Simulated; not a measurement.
# Electron bands of KBr

KBr (space group Fm3̄m, No. 225), with a = 6.600 Å. These bands were computed with PBE (a plane-wave cutoff of 420 eV and 6 × 6 × 6 k-points). Dots are the computed points. Zero is the top of the valence band.

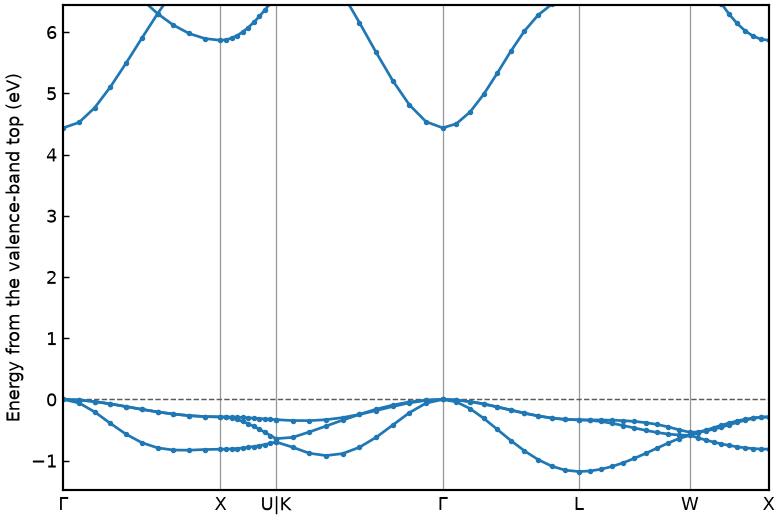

## Exercises

1. Where on the path is the highest filled state?
2. Where does the lowest empty state lie?
3. Is the gap on this path direct, and how large is it?

## Answers

1. At Γ.
2. At Γ.
3. Direct, 4.44 eV.

Gaps from PBE tend to fall short of measured ones, often by a third or more. The run leaves out spin–orbit coupling, which splits some of these bands by up to a few tenths of an eV.

Cost of the run (SCF and bands, PBE, KBr, 2 atoms, k-mesh 6×6×6, cutoff 420 eV): 9.4 s of wall time on 1 × NVIDIA H100 80GB HBM3 (shared by up to 6 runs) with 3 threads of AMD EPYC 7R13 (Zen 3), shared host.
